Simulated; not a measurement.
# V_O in ZnO (P6_3mc), charge +2

Wanted: the geometry of V_O at charge +2 in ZnO (P6_3mc), and the states that it brings. We take a cell of 128 host atoms with 1 O taken out.

Program: an electronic-structure code. Level of theory: plane-wave PAW DFT, PBEsol and HSE06 form with 0.375 exact exchange; relaxation and single points of a defect supercell at fixed charge in a uniform background. Results are calculated unless marked as measured.

### Step 1. Starting point

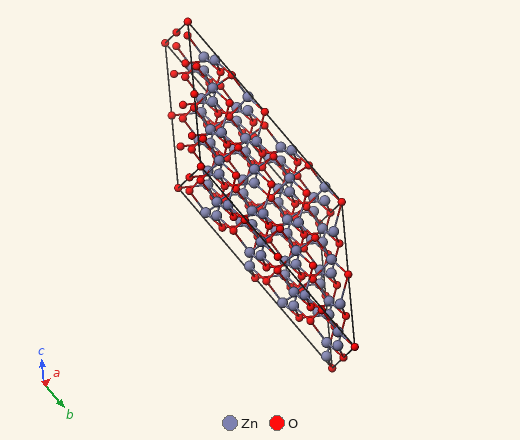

The starting structure, seen slightly off an axis (zinc blue, oxygen red). Bonds to atoms that aren't drawn are left out. Some periodic images of atoms are drawn too.

The cell holds 127 atoms: 64 Zn and 63 O. Its edges and angles: a = 15.357 Å, b = 15.357 Å, c = 12.301 Å, α = 125.3°, β = 125.3°, γ = 94.3°. It derives from ZnO (space group P6_3mc). Nearest the centre at fractional (0.553, 0.387, 0.500): Zn8 at 1.98 Å, Zn116 at 1.98 Å, Zn86 at 1.98 Å, Zn20 at 1.99 Å, O15 at 3.22 Å, O93 at 3.22 Å, O92 at 3.22 Å, O78 at 3.22 Å. The cell carries charge +2.

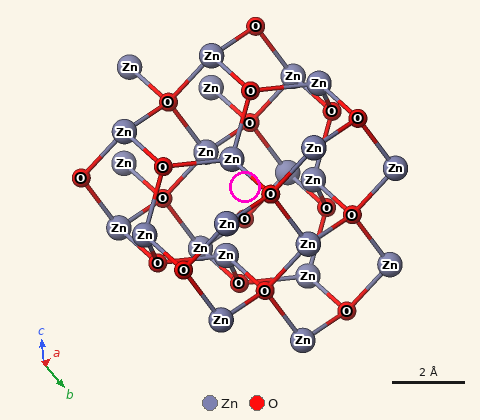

The atoms within 5 Å of the centre. A ring marks the centre wherever it is empty.

The host's dielectric constants go in as inputs: (5.35, 5.35, 5.38) for the electrons alone, (10.39, 10.39, 11.40) with the ions, computed on the host (DFPT, PBEsol).

The cell's shortest repeat is 12.3 Å.

### Step 2. Relaxation, PBEsol

Random displacements of about 0.05 Å break the site symmetry at the start, so that the relaxation can reach a distorted minimum if there is one. Forces are taken at one point at (¼, ¼, ¼). The cell holds 2 electrons fewer than the neutral one, with a uniform background that keeps it neutral on the whole.

Input file qp2.relax/input.yaml:

```yaml
crystal:
  lattice:
    - [-4.87506331, 2.81461911, 5.22188359]
    - [4.87506331, -2.81461911, 5.22188359]
    - [1.6250211, 2.81461911, -5.22188359]
  atoms:
    - { symbol: Zn, position: [0.416613, 0.08328, 0.0] }
    - { symbol: Zn, position: [0.416613, 0.58328, 0.5] }
    - { symbol: Zn, position: [0.916613, 0.08328, 0.5] }
    - { symbol: Zn, position: [0.916613, 0.58328, 0.0] }
    - { symbol: Zn, position: [0.33328, 0.166613, 0.5] }
    - { symbol: Zn, position: [0.33328, 0.666613, 0.0] }
    - { symbol: Zn, position: [0.83328, 0.166613, 0.0] }
    - { symbol: Zn, position: [0.83328, 0.666613, 0.5] }
    - { symbol: O, position: [0.106875, 0.273542, 0.5] }
    - { symbol: O, position: [0.106875, 0.773542, 0.0] }
    - { symbol: O, position: [0.606875, 0.273542, 0.0] }
    - { symbol: O, position: [0.606875, 0.773542, 0.5] }
    - { symbol: O, position: [0.023542, 0.356875, 0.0] }
    - { symbol: O, position: [0.023542, 0.856875, 0.5] }
    - { symbol: O, position: [0.523542, 0.356875, 0.5] }
    - { symbol: O, position: [0.523542, 0.856875, 0.0] }
  supercell: [2, 2, 2]
  defects: [{ vacancy: 89 }]
total_charge: 2
basis:
  ecutwfc: 420
  xc_grid: 2
hamiltonian:
  xc: pbesol
kpoints:
  mp_grid: { grid: [1, 1, 1], shift: [0.25, 0.25, 0.25] }
scf:
  occupations: { method: fixed }
  max_iter: 60
output:
  forces: true
  charged_corrections:
    epsilon: [5.35, 5.35, 5.38]
    static_epsilon: [10.39, 10.39, 11.4]
    defect_position: [0.553438, 0.386771, 0.5]
relax:
  f_tol: 0.02
  max_steps: 60
  random_displacement: { amplitude: 0.05, seed: 13 }
checkpoint:
  write: "../qp2.relax.run"
  compress: false
  write_wavefunctions: true
  write_every: 100000
```

The run is started by

```console
$ dft run input.yaml --threads 10 --pin off --max-ram 65945MiB --backend cuda --events-out ev --progress --plain --runs-dir out
```

Numbers of over 12 decimals in the logs are rounded to 6 here.

The log of the run:

```text
[... repeated set-up lines and file paths are left out, and long positions are rounded to six places ...]
Engine: dft, x86_64-unknown-linux-gnu
Pseudopotentials: kind: paw
Pseudopotential: Zn, paw, valence charge 12, recommended cutoff 420 eV (normal), Zn.paw
Pseudopotential: O, paw, valence charge 6, recommended cutoff 420 eV (normal), O.paw
Functional definition: PBEsol
  exchange = pbesol_x
  correlation = pbesol_c
device memory: the entry about to start is reckoned to put 7.4 GiB on a device that reports 78.6 GiB free
GPU FFT provider: cuFFT
GPU libraries: cuBLAS 13.8.2, cuFFT 12.4.0, cuSOLVER 12.3.4
Crystal: 127 atoms, lattice volume = 1528.572 Å³
Basis set: ecut = 420 eV, 29931 PW (Γ), exchange–correlation on 216×216×180 points (8 copies of the dense FFT grid, shifted against one another)
Bands: 699, of which v1, the nominal top of the filled ones, is band 572 counted from 1 (571 counted from 0)
Symmetry: 1 space group operations
k-points: 1
Non-local potential: Zn, projectors of the file, l = 0: 2, l = 1: 2, l = 2: 3, l = 3: 1
Non-local potential: O, projectors of the file, l = 0: 2, l = 1: 2, l = 2: 1
PAW form: soft (Blöchl's): semilocal exchange-correlation on the pseudo side does not see the compensation charge
PAW frozen core: Zn, regenerated for the run's functional, and the local potential with it (the file was generated under x = pbe(κ = 0.804, μ = 0.219515), c = pbe(β = 0.066725))
PAW frozen core: O, regenerated for the run's functional, and the local potential with it (the file was generated under x = pbe(κ = 0.804, μ = 0.219515), c = pbe(β = 0.066725))
PAW one-centre angular grid: Zn, 590 points (default); XC on 64 Gauss nodes
PAW one-centre angular grid: O, 110 points (default); XC on 64 Gauss nodes
Initial density: superposition of atomic densities (neutral atoms scaled as one to the charged cell's electrons: chi_scale 0, normalization atom), corrected by the library's trained network
Initial wavefunctions: pseudopotential atomic-orbital guess
GPU buffer pool allocated for 1049760 grid points (all kernels)
GPU transforms: local potential and band sums: pruned to the plane-wave sphere, on 108×108×81
Functional: x = pbesol(κ = 0.804, μ = 0.123457), c = pbesol(β = 0.046)
SCF iter   1: F=—  HF=-245348.463568 eV  |F-HF|=—  |Δ(HF+E_count)|=         —  Δρ=1.45e-2  dr2=5.26e0  ethr=1.77e-3  ⟨swp⟩=5.0  Hψ=1987  notcnv=0  defer=125
preconditioner: auto → Resta (q_TF=auto, 2.600 Å⁻¹)  ε∞=7.6  [insulator: Δε(μ)=0.946 eV  Ē_g=12.492 eV  n_scr=472 (ndim 8)  ℏωp=32.1 eV  f_vac=0.035  ε∞_Penn≈7.6]
SCF iter   2: F=—  HF=-245347.409933 eV  |F-HF|=—  |Δ(HF+E_count)|=    1.05e0  Δρ=3.85e-3  dr2=1.25e0  ethr=4.60e-4  ⟨swp⟩=2.0  Hψ=852  notcnv=0  defer=125
SCF iter   3: F=—  HF=-245347.191002 eV  |F-HF|=—  |Δ(HF+E_count)|=   2.19e-1  Δρ=2.34e-3  dr2=3.87e-1  ethr=1.09e-4  ⟨swp⟩=3.0  Hψ=731  notcnv=0  defer=125
SCF iter   4: F=—  HF=-245347.124169 eV  |F-HF|=—  |Δ(HF+E_count)|=   6.68e-2  Δρ=1.92e-3  dr2=3.52e-2  ethr=3.38e-5  ⟨swp⟩=3.0  Hψ=1092  notcnv=0  defer=125
SCF iter   5: F=—  HF=-245347.107861 eV  |F-HF|=—  |Δ(HF+E_count)|=   1.63e-2  Δρ=5.12e-4  dr2=5.35e-3  ethr=3.08e-6  ⟨swp⟩=2.0  Hψ=1258  notcnv=0  defer=125
SCF iter   6: F=—  HF=-245347.111559 eV  |F-HF|=—  |Δ(HF+E_count)|=   3.70e-3  Δρ=1.79e-4  dr2=1.18e-3  ethr=4.68e-7  ⟨swp⟩=2.0  Hψ=1152  notcnv=0  defer=125
SCF iter   7: F=—  HF=-245347.111528 eV  |F-HF|=—  |Δ(HF+E_count)|=   3.06e-5  Δρ=1.90e-4  dr2=3.99e-4  ethr=1.03e-7  ⟨swp⟩=2.0  Hψ=1151  notcnv=0  defer=125
SCF iter   8: F=—  HF=-245347.111466 eV  |F-HF|=—  |Δ(HF+E_count)|=   6.21e-5  Δρ=4.19e-5  dr2=1.14e-4  ethr=3.49e-8  ⟨swp⟩=2.0  Hψ=1151  notcnv=0  defer=125
SCF iter   9: F=-245347.111442 eV  HF=-245347.111448 eV  |F-HF|=5.97e-6  |Δ(HF+E_count)|=   1.75e-5  Δρ=2.41e-5  dr2=6.92e-6  ethr=8.74e-10  ⟨swp⟩=3.0  Hψ=2363  notcnv=0
SCF 1 converged in 9 iterations: F = -245347.111442 eV  dr2 = 6.92e-6
  greatest PAW one-centre occupation: 0.988 electrons in one spin orbital (limit 2), on the Zn atom at site 85 (counted from 0), in its partial waves of l = 2
relax step   1: F+E_penalty+E_count = -245347.11144243 eV  Δ(F+E_penalty+E_count) = +0.000e0 eV  max|allowed force component| = 1.296e0 eV/Å  Δτ_max = 0.0000 Å  (9 SCF iters, dr2 threshold 1.00e-5 eV, accepted)
[... the SCF cycles and remarks between the steps are left out from here to the last step ...]
relax step   2: F+E_penalty+E_count = -245348.54981223 eV  Δ(F+E_penalty+E_count) = -1.438e0 eV  max|allowed force component| = 1.067e0 eV/Å  Δτ_max = 0.1546 Å  (7 SCF iters, dr2 threshold 1.00e-4 eV, accepted)
relax step   3: F+E_penalty+E_count = -245349.82977096 eV  Δ(F+E_penalty+E_count) = -1.280e0 eV  max|allowed force component| = 4.071e-1 eV/Å  Δτ_max = 0.1984 Å  (8 SCF iters, dr2 threshold 7.12e-5 eV, accepted)
relax step   4: F+E_penalty+E_count = -245350.04372052 eV  Δ(F+E_penalty+E_count) = -2.139e-1 eV  max|allowed force component| = 9.699e-2 eV/Å  Δτ_max = 0.2000 Å  (7 SCF iters, dr2 threshold 2.41e-5 eV, accepted)
relax step   5: F+E_penalty+E_count = -245350.06181187 eV  Δ(F+E_penalty+E_count) = -1.809e-2 eV  max|allowed force component| = 1.892e-2 eV/Å  Δτ_max = 0.0503 Å  (8 SCF iters, dr2 threshold 5.88e-7 eV, accepted)
iter 1 solved again at ethr=2.15e-11 eV; its pass at ethr=3.10e-3 eV (dr2=2.46e-7 eV) is discarded
SCF iter   1: F=—  HF=-245350.061801 eV  |F-HF|=—  |Δ(HF+E_count)|=         —  Δρ=3.40e-6  dr2=2.29e-7  ethr=2.15e-11  ⟨swp⟩=2.0  Hψ=2341  notcnv=0  defer=120
SCF iter   2: F=-245350.061812 eV  HF=-245350.061812 eV  |F-HF|=3.79e-8  |Δ(HF+E_count)|=   1.07e-5  Δρ=1.53e-6  dr2=9.11e-8  ethr=8.74e-12  ⟨swp⟩=2.0  Hψ=2140  notcnv=0
SCF 6 converged in 2 iterations: F = -245350.061812 eV  dr2 = 9.11e-8
relax step   6: F+E_penalty+E_count = -245350.06181197 eV  Δ(F+E_penalty+E_count) = -9.275e-8 eV  max|allowed force component| = 1.893e-2 eV/Å  Δτ_max = 0.0000 Å  (2 SCF iters, accepted)
NSCF: frozen V_eff on 1 k-points
the band table was solved once a step of the walk had ended and its energy, with any forces and stress, was formed, with the checks that follow a solve (2938 applications of the Hamiltonian). They found nothing against the state; [...]
SCF converged after 2 iterations
Free energy (F): -245350.061812 eV
Harris-Foulkes:  -245350.061812 eV  (|F-HF|=3.79e-8)
Internal energy: -245350.061812 eV  (E = F + TS)
E sigma→0 (E₀):  -245350.061812 eV
Fermi energy:    6.878943 eV
--- Per-component energies (eV) ---
  E_band       = 1780.451053
  E_kinetic    = 19327.277008
  E_local      = -129980.522900  (includes V_loc(G=0)·N_el)
  E_nonlocal   = 42750.509337
  E_hartree    = 53418.600482
  E_xc         = -13184.237427
  E_vxc        = -9140.726709  (∫ρ·V_xc dr)
  E_paw        = -124461.381724  (= ΣΔE_a)
  E_vpaw       = -28013.431983  (= ΣTr[D̂ρ^β])
  E_aug_tail   = 0.132165  (compensation charges beyond the density's cutoff)
  E_ewald      = -93273.692607
  E_core_change = 53.253853  (= ΣΔE_core)
  E_smearing   = -0.000000  (= −TS)
  E_closure    = -0.000000  (closes the sum)
  E_deformation_potential = 27.894584  (in the stress; not in F)
  Σ components = -245350.061812   (vs F -245350.061812, Δ=0.00e0)
--- Forces (eV/Å), atoms counted from 1 ---
  atom   1  Zn     0.00190819     0.00376558    -0.00181536
  atom   2  Zn    -0.00316748     0.00214524     0.00032447
  [... 5 atoms left out ...]
  atom   8  Zn    -0.00103863    -0.00398862     0.01643839
  [... 6 atoms left out ...]
  atom  15  O      0.00075984    -0.00178401     0.00213816
  [... 4 atoms left out ...]
  atom  20  Zn    -0.00135961    -0.00172822    -0.01172320
  [... 57 atoms left out ...]
  atom  78  O     -0.00066054    -0.00117297     0.00107340
  [... 7 atoms left out ...]
  atom  86  Zn    -0.00254392     0.00395989     0.01893136
  [... 5 atoms left out ...]
  atom  92  O      0.00144207     0.00013518     0.00259409
  atom  93  O      0.00324330     0.00022415     0.00104978
  [... 1 atom left out ...]
  atom  95  O     -0.00470353     0.00180480    -0.00142052
  [... 20 atoms left out ...]
  atom 116  Zn     0.00113215     0.00333525     0.01588235
  [... 9 atoms left out ...]
  atom 126  O      0.00325686     0.00291524     0.00152495
  [... 1 atom left out ...]
  max |Σ_I F_I| component: 1.32e-5 eV/Å
--- Charged-cell corrections in eV (Makov–Payne, q = +2.000 e, ε = [10.390, 10.390, 11.400]) ---
  F (periodic)     = -245350.061812  (uncorrected; the corrections below are reported, never added to it)
  E_corr1          = +0.671972  (monopole, q²α_M/2ε̄L, of the cell on which ε is isotropic)
  F Makov-Payne    = -245349.389840  (F + E_corr1; no measured alignment; for a localised charge, not one spread in a band: unchecked)
  no potential alignment in this run, which stands beside a crystal: run the host's input off dft write-host-input, and read the two finished runs by dft place-levels (neither reads a slab, a wire or a sheet, whose cell leaves a vacuum)
--- Band table (eV) ---
  k-point 0: bands = ["-11.0269", "-10.9599", "-10.8911", "-10.8681", [... 691 left out ...] "16.5399", "16.7481", "16.9437", "17.0240"]
--- Relaxed structure (6 steps of the walk, 6 accepted, 0 SCFs on fresh bases) ---
  F+E_penalty+E_count = -245350.06181197 eV   max|allowed force component| = 1.893e-2 eV/Å
  atoms:
    - { symbol: Zn, position: [0.206645, 0.039171, -0.002837] }
    - { symbol: Zn, position: [0.206420, 0.291920, 0.250727] }
    [... 5 atoms left out ...]
    - { symbol: Zn, position: [0.383496, 0.321047, 0.190355] }
    [... 6 atoms left out ...]
    - { symbol: O, position: [0.260182, 0.177755, 0.247572] }
    [... 4 atoms left out ...]
    - { symbol: Zn, position: [0.433610, 0.266612, 0.500606] }
    [... 57 atoms left out ...]
    - { symbol: O, position: [0.511985, 0.429158, 0.249879] }
    [... 7 atoms left out ...]
    - { symbol: Zn, position: [0.693994, 0.320519, 0.500482] }
    [... 5 atoms left out ...]
    - { symbol: O, position: [0.512885, 0.177213, 0.500573] }
    - { symbol: O, position: [0.513186, 0.430774, 0.753581] }
    [... 1 atom left out ...]
    - { symbol: O, position: [0.762807, 0.428958, 0.500614] }
    [... 20 atoms left out ...]
    - { symbol: Zn, position: [0.693674, 0.631283, 0.810778] }
    [... 9 atoms left out ...]
    - { symbol: O, position: [0.762563, 0.679752, 0.751081] }
    [... 1 atom left out ...]
```

Elapsed: 11 s, on 1 × NVIDIA H100 80GB HBM3 with 10 threads of AMD EPYC 7R13 (Zen 3), shared host; peak memory 2.5 GiB.

Relaxation path:

```csv
step,energy less that of the first step (eV),largest force component (eV/Å)
1,0.0000,1.2959
2,-1.4384,1.0672
3,-2.7183,0.4071
4,-2.9323,0.0970
5,-2.9504,0.0189
6,-2.9504,0.0189
```

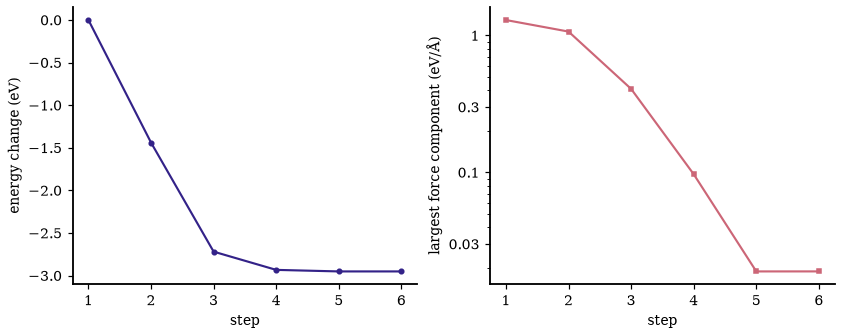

Energy and largest force along the relaxation.

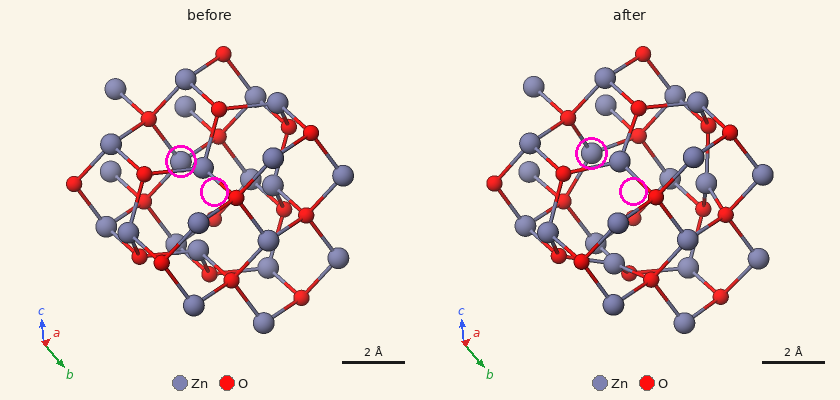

Before and after: the atoms that start within 5 Å of the centre. Zn20, which moves most, is ringed if it is among them. A ring with no atom in it marks the empty centre.

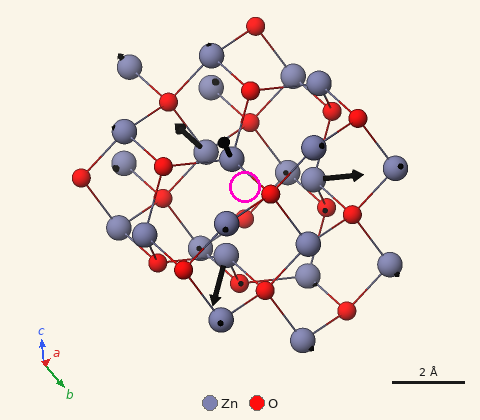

Displacements in the relaxation from the typed sites near the centre, exaggerated, the mean shift taken out; the longest in the cell stands for 0.53 Å. A ring marks the centre wherever it is empty.

The atoms that moved most (Å, from the sites as typed, ahead of the random displacement, the mean shift of all atoms taken out):

```csv
atom,dx,dy,dz,length
Zn20,-0.004,0.003,-0.527,0.527
Zn116,0.399,0.222,0.147,0.480
Zn8,0.007,-0.456,0.147,0.479
Zn86,-0.392,0.226,0.145,0.476
Zn23,-0.054,0.032,-0.059,0.087
O27,0.003,-0.002,0.083,0.083
Zn24,0.060,0.025,-0.048,0.080
Zn5,0.008,-0.064,-0.048,0.080
```

The largest force component ends at 0.0189 eV/Å, within the tolerance of 0.02 eV/Å. The energy fell by 2.95 eV, counted from the randomly displaced start.

Neighbours of the ideal centre at the end:

```csv
atom,distance (Å)
Zn86,2.453
Zn8,2.455
Zn116,2.461
Zn20,2.513
O15,3.225
O78,3.226
O95,3.227
O93,3.229
O126,3.229
Zn112,3.235
O92,3.236
O73,3.263
O11,3.266
O91,3.266
O12,3.268
O120,3.272
```

(Part 1 of 2 ends here.)

[Logs are printed without paths, hosts, clocks, repeated set-up lines and the standing remarks that a program may print on its own settings, such as how far it seeks lower states.]

[Hosts, paths, dates, database ids (printed as entryN), source tags and the programs' standing remarks are cut or masked in the printed files.]

[A defect's name tells the site on which it was built; relaxed atoms can leave that site.]

[For some hosts the program warned that the k-mesh of the response run may be too coarse for force constants and the static dielectric constant; such warnings are not shown here.]
